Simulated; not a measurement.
**Charge state 0 of Hf_Mg in MgF2 (P4_2/mnm)**

Wanted: the geometry of Hf_Mg at charge 0 in MgF2 (P4_2/mnm), and the states that it brings. We take a cell of 72 host atoms with 1 Mg taken out and 1 Hf put in.

Main program and level: unnamed code; plane-wave PAW DFT, PBEsol; relaxation and single points of a defect supercell.

## 1. The structure

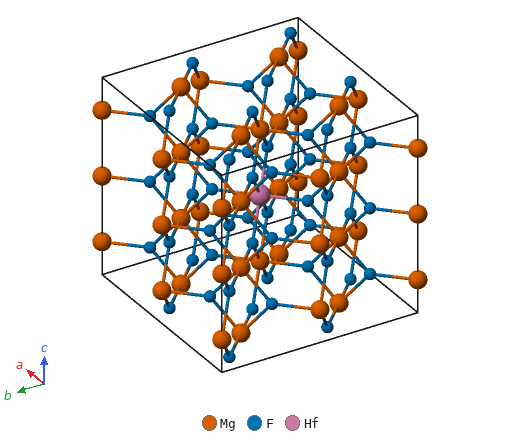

The starting structure, seen from a free direction (magnesium orange, fluorine blue, hafnium pink). Some periodic images of atoms are drawn too.

The cell holds 72 atoms: 23 Mg, 48 F and 1 Hf. Its edges and angles: a = 9.279 Å, b = 9.279 Å, c = 9.191 Å, α = 90.0°, β = 90.0°, γ = 90.0°. It derives from MgF2 (space group P4_2/mnm). Nearest the centre at fractional (0.500, 0.500, 0.667): Hf68 at 0.00 Å, F15 at 1.99 Å, F71 at 1.99 Å, F28 at 2.00 Å, F54 at 2.00 Å, F34 at 2.00 Å, F48 at 2.00 Å, Mg62 at 3.06 Å.

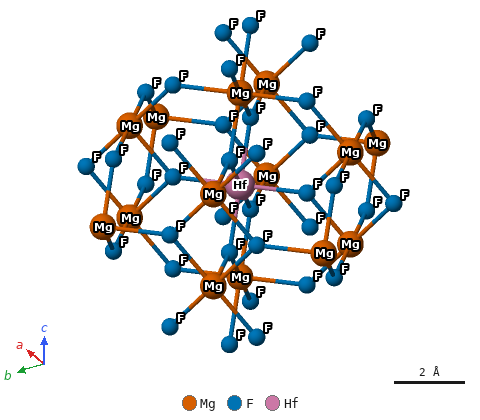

The atoms within 5 Å of the centre.

Coordinates:

```xyz
72
Lattice="9.2787 0.0000 0.0000 0.0000 9.2787 0.0000 0.0000 0.0000 9.1909" Properties=species:S:1:pos:R:3 pbc="T T T"
Mg    2.3197    2.3197    1.5318
Mg    0.0000    0.0000    0.0000
F     3.2315    3.2315    0.0000
F     3.7276    0.9118    1.5318
F     1.4079    1.4079    0.0000
F     0.9118    3.7276    1.5318
Mg    2.3197    2.3197    4.5955
Mg    0.0000    0.0000    3.0636
F     3.2315    3.2315    3.0636
F     3.7276    0.9118    4.5955
F     1.4079    1.4079    3.0636
F     0.9118    3.7276    4.5955
Mg    2.3197    2.3197    7.6591
Mg    0.0000    0.0000    6.1273
F     3.2315    3.2315    6.1273
F     3.7276    0.9118    7.6591
F     1.4079    1.4079    6.1273
F     0.9118    3.7276    7.6591
Mg    2.3197    6.9591    1.5318
Mg    0.0000    4.6394    0.0000
F     3.2315    7.8709    0.0000
F     3.7276    5.5512    1.5318
F     1.4079    6.0472    0.0000
F     0.9118    8.3669    1.5318
Mg    2.3197    6.9591    4.5955
Mg    0.0000    4.6394    3.0636
F     3.2315    7.8709    3.0636
F     3.7276    5.5512    4.5955
F     1.4079    6.0472    3.0636
F     0.9118    8.3669    4.5955
Mg    2.3197    6.9591    7.6591
Mg    0.0000    4.6394    6.1273
F     3.2315    7.8709    6.1273
F     3.7276    5.5512    7.6591
F     1.4079    6.0472    6.1273
F     0.9118    8.3669    7.6591
Mg    6.9591    2.3197    1.5318
Mg    4.6394    0.0000    0.0000
F     7.8709    3.2315    0.0000
F     8.3669    0.9118    1.5318
F     6.0472    1.4079    0.0000
F     5.5512    3.7276    1.5318
Mg    6.9591    2.3197    4.5955
Mg    4.6394    0.0000    3.0636
F     7.8709    3.2315    3.0636
F     8.3669    0.9118    4.5955
F     6.0472    1.4079    3.0636
F     5.5512    3.7276    4.5955
Mg    6.9591    2.3197    7.6591
Mg    4.6394    0.0000    6.1273
F     7.8709    3.2315    6.1273
F     8.3669    0.9118    7.6591
F     6.0472    1.4079    6.1273
F     5.5512    3.7276    7.6591
Mg    6.9591    6.9591    1.5318
Mg    4.6394    4.6394    0.0000
F     7.8709    7.8709    0.0000
F     8.3669    5.5512    1.5318
F     6.0472    6.0472    0.0000
F     5.5512    8.3669    1.5318
Mg    6.9591    6.9591    4.5955
Mg    4.6394    4.6394    3.0636
F     7.8709    7.8709    3.0636
F     8.3669    5.5512    4.5955
F     6.0472    6.0472    3.0636
F     5.5512    8.3669    4.5955
Mg    6.9591    6.9591    7.6591
Hf    4.6394    4.6394    6.1273
F     7.8709    7.8709    6.1273
F     8.3669    5.5512    7.6591
F     6.0472    6.0472    6.1273
F     5.5512    8.3669    7.6591
```

The host's dielectric constants go in as inputs: (2.03, 2.03, 2.06) for the electrons alone, (5.73, 5.73, 4.84) with the ions, from a response run on this crystal (DFPT, PBEsol) at that run's own cell.

The cell's shortest repeat is 9.2 Å.

Spin is on, and the cell's moment is fixed at 2 μB.

## 2. Relaxing the atoms, PBEsol

Random displacements of about 0.05 Å break the site symmetry at the start, so that the relaxation can reach a distorted minimum if there is one. Forces are taken at one point at (¼, ¼, ¼). The moment is locked at 2 μB to get this spin state; other moments, where tried, are runs of their own.

File q0_M2.relax/input.yaml:

```yaml
crystal:
  lattice:
    - [4.63936861, 0.0, 0.0]
    - [0.0, 4.63936861, 0.0]
    - [0.0, 0.0, 3.06364118]
  atoms:
    - { symbol: Mg, position: [0.5, 0.5, 0.5] }
    - { symbol: Mg, position: [0.0, 0.0, 0.0] }
    - { symbol: F, position: [0.69653738, 0.69653738, 0.0] }
    - { symbol: F, position: [0.80346262, 0.19653738, 0.5] }
    - { symbol: F, position: [0.30346262, 0.30346262, 0.0] }
    - { symbol: F, position: [0.19653738, 0.80346262, 0.5] }
  supercell: [2, 2, 3]
  defects: [{ substitution: { at: 67, symbol: Hf } }]
basis:
  ecutwfc: 420
  xc_grid: 2
hamiltonian:
  xc: pbesol
  pseudopotentials: { kind: paw, paw: { folder: soft_1 }, xc_functional: pbe }
kpoints:
  mp_grid: { grid: [1, 1, 1], shift: [0.25, 0.25, 0.25] }
magnetization:
  spin_polarized: true
  initial_magnetization: 2
  spin_locking: { lock_magnetization: hard }
scf:
  occupations: { method: fixed }
  max_iter: 80
output:
  forces: true
  charged_corrections: { epsilon: [2.03, 2.03, 2.06], static_epsilon: [5.73, 5.73, 4.84] }
relax:
  f_tol: 0.02
  max_steps: 80
  random_displacement: { amplitude: 0.05, seed: 1621 }
checkpoint:
  write: "../q0_M2.relax.run"
  compress: false
  write_wavefunctions: true
  write_every: 100000
```

The run is started by

```sh
dft run input.yaml --threads 4 --pin off --max-ram 15073MiB --backend cpu --events-out ev --progress --plain --runs-dir out
```

Numbers of over 12 decimals in the logs are rounded to 6 here.

Log:

```text
[... repeated set-up lines and file paths are left out, and long positions are rounded to six places ...]
Engine: dft, aarch64-unknown-linux-gnu
Pseudopotentials: kind: paw
Pseudopotential: Mg, paw, valence charge 10, recommended cutoff 420 eV (normal), soft_1/Mg.paw
Pseudopotential: F, paw, valence charge 7, recommended cutoff 420 eV (normal), soft_1/F.paw
Pseudopotential: Hf, paw, valence charge 26, recommended cutoff 420 eV (normal), soft_1/Hf.paw
Functional definition: PBEsol
  exchange = pbesol_x
  correlation = pbesol_c
Crystal: 72 atoms, lattice volume = 791.292 Å³
Basis set: ecut = 420 eV, 15483 PW (Γ), exchange–correlation on 128×128×128 points (8 copies of the dense FFT grid, shifted against one another)
Bands: 369, of which v1, the nominal top of the filled ones, is band 296 counted from 1 (295 counted from 0)
Symmetry: 1 space group operations
k-points: 1
Non-local potential: Mg, projectors of the file, l = 0: 3, l = 1: 2, l = 2: 1
Non-local potential: F, projectors of the file, l = 0: 2, l = 1: 2, l = 2: 1
Non-local potential: Hf, projectors of the file, l = 0: 3, l = 1: 2, l = 2: 2, l = 3: 3
PAW form: soft (Blöchl's): semilocal exchange-correlation on the pseudo side does not see the compensation charge
PAW frozen core: Mg, regenerated for the run's functional, and the local potential with it (the file was generated under x = pbe(κ = 0.804, μ = 0.219515), c = pbe(β = 0.066725))
PAW frozen core: F, regenerated for the run's functional, and the local potential with it (the file was generated under x = pbe(κ = 0.804, μ = 0.219515), c = pbe(β = 0.066725))
PAW frozen core: Hf, regenerated for the run's functional, and the local potential with it (the file was generated under x = pbe(κ = 0.804, μ = 0.219515), c = pbe(β = 0.066725))
PAW one-centre angular grid: Mg, 110 points (default); XC on 64 Gauss nodes
PAW one-centre angular grid: F, 110 points (default); XC on 64 Gauss nodes
PAW one-centre angular grid: Hf, 590 points (default); XC on 64 Gauss nodes
Initial density: superposition of atomic densities (chi_scale 0.1, normalization cell, long waves kept (reshape's long-wave potential 0.74 eV rms))
Starting moments: Σ|m| = 2 μB on 72 of 72 sites
Initial wavefunctions: pseudopotential atomic-orbital guess
Functional: x = pbesol(κ = 0.804, μ = 0.123457), c = pbesol(β = 0.046)
SCF iter   1: F=—  HF=-98182.405232 eV  |F-HF|=—  |Δ(HF+E_count)|=         —  Δρ=9.23e-2 (↑8.55e-2 ↓9.23e-2)  dr2=4.38e2  dr2_m=5.90e-1  M=2.000 μB ∫|m|=2.095 μB  β_m=0.30  ethr=3.10e-3  ⟨swp⟩=4.0  Hψ=2326  notcnv=0  defer=138
preconditioner: auto → Resta (q_TF=auto, 2.599 Å⁻¹)  ε∞=3.2  [insulator: Δε(μ)=0.062 eV  Ē_g=17.587 eV  n_scr=250 (ndim 8)  ℏωp=25.9 eV  f_vac=0.005  ε∞_Penn≈3.2]
spin=Collinear: Resta preconditioning applied to the charge; magnetization (m = ρ↑ − ρ↓) channel mixes plain (no charge-response kernel on spin).
SCF iter   2: F=—  HF=-98120.161565 eV  |F-HF|=—  |Δ(HF+E_count)|=    6.22e1  Δρ=3.65e-2 (↑3.41e-2 ↓3.65e-2)  dr2=2.91e1  dr2_m=3.69e-1  M=2.000 μB ∫|m|=2.014 μB  β_m=0.32  ethr=3.10e-3  ⟨swp⟩=4.0  Hψ=1768  notcnv=0  defer=140
SCF iter   3: F=—  HF=-98113.839703 eV  |F-HF|=—  |Δ(HF+E_count)|=    6.32e0  Δρ=2.38e-2 (↑2.30e-2 ↓2.38e-2)  dr2=1.45e1  dr2_m=2.56e-1  M=2.000 μB ∫|m|=2.020 μB  β_m=0.52  ethr=3.10e-3  ⟨swp⟩=2.5  Hψ=1108  notcnv=0  defer=137
SCF iter   4: F=—  HF=-98110.814155 eV  |F-HF|=—  |Δ(HF+E_count)|=    3.03e0  Δρ=9.38e-3 (↑9.38e-3 ↓6.34e-3)  dr2=2.09e0  dr2_m=9.58e-2  M=2.000 μB ∫|m|=2.027 μB  β_m=0.55  ethr=2.45e-3  ⟨swp⟩=3.0  Hψ=1355  notcnv=0  defer=137
SCF iter   5: F=—  HF=-98110.449382 eV  |F-HF|=—  |Δ(HF+E_count)|=   3.65e-1  Δρ=4.33e-3 (↑4.33e-3 ↓2.96e-3)  dr2=4.85e-1  dr2_m=1.90e-2  M=2.000 μB ∫|m|=2.030 μB  β_m=0.67  ethr=3.53e-4  ⟨swp⟩=2.5  Hψ=1253  notcnv=0  defer=142
SCF iter   6: F=—  HF=-98110.388368 eV  |F-HF|=—  |Δ(HF+E_count)|=   6.10e-2  Δρ=2.85e-3 (↑2.85e-3 ↓1.66e-3)  dr2=7.74e-2  dr2_m=1.37e-2  M=2.000 μB ∫|m|=2.031 μB  β_m=0.59  ethr=8.19e-5  ⟨swp⟩=3.0  Hψ=1251  notcnv=0  defer=142
SCF iter   7: F=—  HF=-98110.382521 eV  |F-HF|=—  |Δ(HF+E_count)|=   5.85e-3  Δρ=3.20e-3 (↑3.20e-3 ↓7.11e-4)  dr2=8.79e-2  dr2_m=2.05e-2  M=2.000 μB ∫|m|=2.033 μB  β_m=0.80  ethr=1.31e-5  ⟨swp⟩=3.0  Hψ=1251  notcnv=0  defer=142
SCF iter   8: F=—  HF=-98110.399500 eV  |F-HF|=—  |Δ(HF+E_count)|=   1.70e-2  Δρ=3.67e-3 (↑3.67e-3 ↓9.39e-4)  dr2=1.36e-1  dr2_m=2.59e-2  M=2.000 μB ∫|m|=2.034 μB  β_m=0.62  ethr=1.31e-5  ⟨swp⟩=4.0  Hψ=1257  notcnv=0  defer=142
SCF iter   9: F=—  HF=-98110.389598 eV  |F-HF|=—  |Δ(HF+E_count)|=   9.90e-3  Δρ=1.74e-3 (↑1.74e-3 ↓3.94e-4)  dr2=2.98e-2  dr2_m=6.09e-3  M=2.000 μB ∫|m|=2.031 μB  β_m=0.81  ethr=1.31e-5  ⟨swp⟩=3.0  Hψ=1037  notcnv=0  defer=142
SCF iter  10: F=—  HF=-98110.388824 eV  |F-HF|=—  |Δ(HF+E_count)|=   7.74e-4  Δρ=6.89e-4 (↑6.89e-4 ↓1.20e-4)  dr2=5.36e-3  dr2_m=8.89e-4  M=2.000 μB ∫|m|=2.031 μB  β_m=0.89  ethr=5.04e-6  ⟨swp⟩=2.5  Hψ=1155  notcnv=0  defer=142
SCF iter  11: F=—  HF=-98110.390716 eV  |F-HF|=—  |Δ(HF+E_count)|=   1.89e-3  Δρ=5.10e-4 (↑5.10e-4 ↓1.22e-4)  dr2=3.24e-3  dr2_m=4.23e-4  M=2.000 μB ∫|m|=2.031 μB  β_m=0.76  ethr=9.05e-7  ⟨swp⟩=2.0  Hψ=1288  notcnv=0  defer=142
SCF iter  12: F=—  HF=-98110.390573 eV  |F-HF|=—  |Δ(HF+E_count)|=   1.43e-4  Δρ=2.97e-4 (↑2.97e-4 ↓3.94e-5)  dr2=1.13e-3  dr2_m=1.53e-4  M=2.000 μB ∫|m|=2.031 μB  β_m=0.88  ethr=5.48e-7  ⟨swp⟩=1.5  Hψ=996  notcnv=0  defer=142
SCF iter  13: F=—  HF=-98110.390531 eV  |F-HF|=—  |Δ(HF+E_count)|=   4.27e-5  Δρ=6.78e-5 (↑6.78e-5 ↓4.99e-5)  dr2=6.41e-5  dr2_m=3.81e-6  M=2.000 μB ∫|m|=2.031 μB  β_m=0.76  ethr=1.91e-7  ⟨swp⟩=2.5  Hψ=1155  notcnv=0  defer=142
SCF iter  14: F=—  HF=-98110.390518 eV  |F-HF|=—  |Δ(HF+E_count)|=   1.31e-5  Δρ=2.88e-5 (↑2.88e-5 ↓9.16e-6)  dr2=7.91e-6  dr2_m=1.42e-6  M=2.000 μB ∫|m|=2.031 μB  β_m=0.80  ethr=1.69e-9  ⟨swp⟩=3.0  Hψ=2219  notcnv=0
SCF iter  15: F=-98110.390518 eV  HF=-98110.390518 eV  |F-HF|=2.00e-7  |Δ(HF+E_count)|=   7.55e-7  Δρ=7.41e-6 (↑7.41e-6 ↓4.14e-6)  dr2=5.73e-7  dr2_m=7.32e-8  M=2.000 μB ∫|m|=2.031 μB  ethr=1.34e-9  ⟨swp⟩=4.0  Hψ=2050  notcnv=0
SCF 1 converged in 15 iterations: F = -98110.390518 eV  dr2 = 5.73e-7
  greatest PAW one-centre occupation: 1.000 electrons in one spin orbital (limit 2), on the Mg atom at site 42 (counted from 0), in its partial waves of l = 0
relax step   1: F+E_penalty+E_count = -98110.39051825 eV  Δ(F+E_penalty+E_count) = +0.000e0 eV  max|allowed force component| = 3.315e0 eV/Å  Δτ_max = 0.0000 Å  (15 SCF iters, dr2 threshold 1.00e-5 eV, accepted)
[...]
relax step  11: F+E_penalty+E_count = -98112.42413863 eV  Δ(F+E_penalty+E_count) = -1.903e-3 eV  max|allowed force component| = 7.237e-2 eV/Å  Δτ_max = 0.0271 Å  (6 SCF iters, dr2 threshold 4.39e-6 eV, accepted)
relax step  12: F+E_penalty+E_count = -98112.42461903 eV  Δ(F+E_penalty+E_count) = -4.804e-4 eV  max|allowed force component| = 7.723e-2 eV/Å  Δτ_max = 0.1257 Å  (8 SCF iters, dr2 threshold 5.24e-6 eV, accepted)
relax step  13: F+E_penalty+E_count = -98112.34387614 eV  Δ(F+E_penalty+E_count) = +8.074e-2 eV  max|allowed force component| = 3.321e-1 eV/Å  Δτ_max = 0.2000 Å  (8 SCF iters, dr2 threshold 5.96e-6 eV, rejected (line search))
relax step  14: F+E_penalty+E_count = -98112.42517916 eV  Δ(F+E_penalty+E_count) = -5.601e-4 eV  max|allowed force component| = 9.598e-2 eV/Å  Δτ_max = 0.0975 Å  (10 SCF iters, accepted)
relax step  15: F+E_penalty+E_count = -98112.42336136 eV  Δ(F+E_penalty+E_count) = +1.818e-3 eV  max|allowed force component| = 1.149e-1 eV/Å  Δτ_max = 0.0443 Å  (6 SCF iters, dr2 threshold 9.21e-6 eV, rejected (line search))
relax step  16: F+E_penalty+E_count = -98112.42945677 eV  Δ(F+E_penalty+E_count) = -4.278e-3 eV  max|allowed force component| = 2.218e-2 eV/Å  Δτ_max = 0.0215 Å  (7 SCF iters, accepted)
relax step  17: F+E_penalty+E_count = -98112.42917419 eV  Δ(F+E_penalty+E_count) = +2.826e-4 eV  max|allowed force component| = 6.918e-2 eV/Å  Δτ_max = 0.0500 Å  (9 SCF iters, rejected (line search))
SCF iter   1: F=—  HF=-98112.439104 eV  |F-HF|=—  |Δ(HF+E_count)|=         —  Δρ=1.21e-3 (↑1.21e-3 ↓1.10e-3)  dr2=3.83e-2  dr2_m=1.37e-3  M=2.000 μB ∫|m|=2.028 μB  β_m=0.30  ethr=7.90e-5  ⟨swp⟩=5.0  Hψ=1430  notcnv=0  defer=142
SCF iter   2: F=—  HF=-98112.431716 eV  |F-HF|=—  |Δ(HF+E_count)|=   7.39e-3  Δρ=7.01e-4 (↑7.01e-4 ↓6.25e-4)  dr2=1.27e-2  dr2_m=5.25e-4  M=2.000 μB ∫|m|=2.028 μB  β_m=0.48  ethr=6.46e-6  ⟨swp⟩=2.0  Hψ=1202  notcnv=0  defer=142
SCF iter   3: F=—  HF=-98112.428494 eV  |F-HF|=—  |Δ(HF+E_count)|=   3.22e-3  Δρ=1.73e-4 (↑1.73e-4 ↓1.47e-4)  dr2=3.42e-4  dr2_m=1.81e-5  M=2.000 μB ∫|m|=2.028 μB  β_m=0.74  ethr=2.15e-6  ⟨swp⟩=3.0  Hψ=1158  notcnv=0  defer=142
SCF iter   4: F=—  HF=-98112.428712 eV  |F-HF|=—  |Δ(HF+E_count)|=   2.18e-4  Δρ=9.41e-5 (↑9.41e-5 ↓8.14e-5)  dr2=1.45e-4  dr2_m=1.64e-6  M=2.000 μB ∫|m|=2.028 μB  β_m=0.61  ethr=5.78e-8  ⟨swp⟩=3.0  Hψ=1160  notcnv=0  defer=142
SCF iter   5: F=—  HF=-98112.428655 eV  |F-HF|=—  |Δ(HF+E_count)|=   5.72e-5  Δρ=1.26e-5 (↑1.26e-5 ↓1.00e-5)  dr2=2.95e-6  dr2_m=1.83e-7  M=2.000 μB ∫|m|=2.028 μB  β_m=0.65  ethr=2.46e-8  ⟨swp⟩=2.0  Hψ=1150  notcnv=0  defer=134
SCF iter   6: F=—  HF=-98112.430542 eV  |F-HF|=—  |Δ(HF+E_count)|=   1.89e-3  Δρ=6.34e-6 (↑6.22e-6 ↓6.34e-6)  dr2=8.55e-7  dr2_m=4.21e-8  M=2.000 μB ∫|m|=2.028 μB  β_m=0.69  ethr=4.98e-10  ⟨swp⟩=2.0  Hψ=1149  notcnv=0  defer=134
SCF iter   7: F=—  HF=-98112.430542 eV  |F-HF|=—  |Δ(HF+E_count)|=   2.53e-7  Δρ=3.89e-6 (↑3.89e-6 ↓3.06e-6)  dr2=2.49e-7  dr2_m=9.15e-9  M=2.000 μB ∫|m|=2.028 μB  β_m=0.69  ethr=1.44e-10  ⟨swp⟩=3.0  Hψ=1152  notcnv=0  defer=134
SCF iter   8: F=-98112.430542 eV  HF=-98112.430542 eV  |F-HF|=3.39e-9  |Δ(HF+E_count)|=   3.25e-8  Δρ=6.85e-7 (↑6.85e-7 ↓5.99e-7)  dr2=1.15e-8  dr2_m=4.68e-10  M=2.000 μB ∫|m|=2.028 μB  ethr=1.69e-11  ⟨swp⟩=4.0  Hψ=2192  notcnv=0
SCF 18 converged in 8 iterations: F = -98112.430542 eV  dr2 = 1.15e-8
relax step  18: F+E_penalty+E_count = -98112.43054228 eV  Δ(F+E_penalty+E_count) = -1.086e-3 eV  max|allowed force component| = 1.123e-2 eV/Å  Δτ_max = 0.0242 Å  (8 SCF iters, accepted)
NSCF: frozen V_eff on 1 k-points
the band table was solved once a step of the walk had ended and its energy, with any forces and stress, was formed, with the checks that follow a solve (2985 applications of the Hamiltonian). They found nothing against the state; [...]
SCF converged after 8 iterations
Stability checked in part: among states of this total moment the steps that led to this state did not find it unstable. No probe was made; neither looks for a lower state of another moment (fixed_total_moment; see scf.lower_state_search)
Magnetization: 2.0000 μB (297.0000 up, 295.0000 down)
Absolute magnetization: 2.0413 μB (∫|ρ↑−ρ↓|, with the PAW one-centre terms)
Spin contamination: 0.0029 ħ² per cell (⟨S²⟩ above its minimum at these occupations)
Per-site moments (μB) at R_I (Å): [(0.00103038, 0.814606), (0.000185357, 0.816168), (0.010446, 0.814606), [... 69 left out ...]
Free energy (F): -98112.430542 eV
Harris-Foulkes:  -98112.430542 eV  (|F-HF|=3.39e-9)
Internal energy: -98112.430542 eV  (E = F + TS)
E sigma→0 (E₀):  -98112.430542 eV
Fermi energy:    9.412065 (↑ 9.412065, ↓ 2.488483) eV
--- Per-component energies (eV) ---
  E_band       = -9641.752427
  E_kinetic    = 11592.604050
  E_local      = -72523.616585  (includes V_loc(G=0)·N_el)
  E_nonlocal   = 8761.278079
  E_hartree    = 26421.343155
  E_xc         = -4545.994794
  E_vxc        = -5784.957540  (∫ρ·V_xc dr)
  E_paw        = -23761.057801  (= ΣΔE_a)
  E_vpaw       = -4529.778385  (= ΣTr[D̂ρ^β])
  E_aug_tail   = 0.029876  (compensation charges beyond the density's cutoff)
  E_ewald      = -44061.658660
  E_core_change = 4.642137  (= ΣΔE_core)
  E_smearing   = -0.000000  (= −TS)
  E_closure    = -0.000000  (closes the sum)
  Σ components = -98112.430542   (vs F -98112.430542, Δ=0.00e0)
--- Forces (eV/Å), atoms counted from 1 ---
  atom   1  Mg     0.00254436     0.00156206     0.00079114
  atom   2  Mg    -0.00119827    -0.00250800    -0.00001183
  [... 12 atoms left out ...]
  atom  15  F      0.00468395     0.00792487    -0.00447121
  [... 12 atoms left out ...]
  atom  28  F      0.00320218    -0.00227731     0.00282698
  [... 5 atoms left out ...]
  atom  34  F     -0.00110338     0.00240098    -0.00053586
  atom  35  F      0.00031703    -0.00119894    -0.00070134
  [... 12 atoms left out ...]
  atom  48  F     -0.00235652     0.00166965    -0.00119546
  [... 5 atoms left out ...]
  atom  54  F     -0.00117578    -0.00104423    -0.00524775
  [... 1 atom left out ...]
  atom  56  Mg    -0.00042084     0.00121418    -0.00360031
  [... 5 atoms left out ...]
  atom  62  Mg    -0.00495558    -0.00519451    -0.00033235
  [... 5 atoms left out ...]
  atom  68  Hf    -0.00014506    -0.00502790     0.01123151
  [... 2 atoms left out ...]
  atom  71  F     -0.00068162     0.00025777     0.00105071
  [... 1 atom left out ...]
  max |Σ_I F_I| component: 1.62e-4 eV/Å
--- Band table (eV) ---
  k-point 0 ↑: bands = ["-67.9772", "-67.9649", "-67.9037", "-67.8958", [... 361 left out ...] "18.1158", "18.1357", "18.1834", "18.1986"]
  k-point 0 ↓: bands = ["-67.9733", "-67.9647", "-67.9031", "-67.8946", [... 361 left out ...] "18.1488", "18.1712", "18.2052", "18.2512"]
--- Relaxed structure (18 steps of the walk, 14 accepted, 0 SCFs on fresh bases) ---
  F+E_penalty+E_count = -98112.43054228 eV   max|allowed force component| = 1.123e-2 eV/Å
  atoms:
    - { symbol: Mg, position: [0.248844, 0.249489, 0.163723] }
    - { symbol: Mg, position: [0.001158, 0.002808, 0.000381] }
    [... 12 atoms left out ...]
    - { symbol: F, position: [0.321860, 0.356994, 0.645446] }
    [... 12 atoms left out ...]
    - { symbol: F, position: [0.390039, 0.589167, 0.487163] }
    [... 5 atoms left out ...]
    - { symbol: F, position: [0.407246, 0.609555, 0.849705] }
    - { symbol: F, position: [0.153529, 0.650350, 0.668233] }
    [... 12 atoms left out ...]
    - { symbol: F, position: [0.595893, 0.392363, 0.483886] }
    [... 5 atoms left out ...]
    - { symbol: F, position: [0.638876, 0.433030, 0.858716] }
    [... 1 atom left out ...]
    - { symbol: Mg, position: [0.502808, 0.501473, 0.008110] }
    [... 5 atoms left out ...]
    - { symbol: Mg, position: [0.496814, 0.498785, 0.327301] }
    [... 5 atoms left out ...]
    - { symbol: Hf, position: [0.501452, 0.486686, 0.674542] }
    [... 2 atoms left out ...]
    - { symbol: F, position: [0.660259, 0.651453, 0.674768] }
    [... 1 atom left out ...]
```

Elapsed: 10 min, on 4 threads of Arm Neoverse V1, shared host; peak memory 3.3 GiB.

[end of part 1 of 2]

[Logs are printed without paths, hosts, clocks, repeated set-up lines and the standing remarks that a program may print on its own settings, such as how far it seeks lower states.]

[Hosts, paths, dates, database ids (printed as entryN), source tags and the programs' standing remarks are cut or masked in the printed files.]

[A defect's name tells the site on which it was built; relaxed atoms can leave that site.]

[For some hosts the program warned that the k-mesh of the response run may be too coarse for force constants and the static dielectric constant; such warnings are not shown here.]
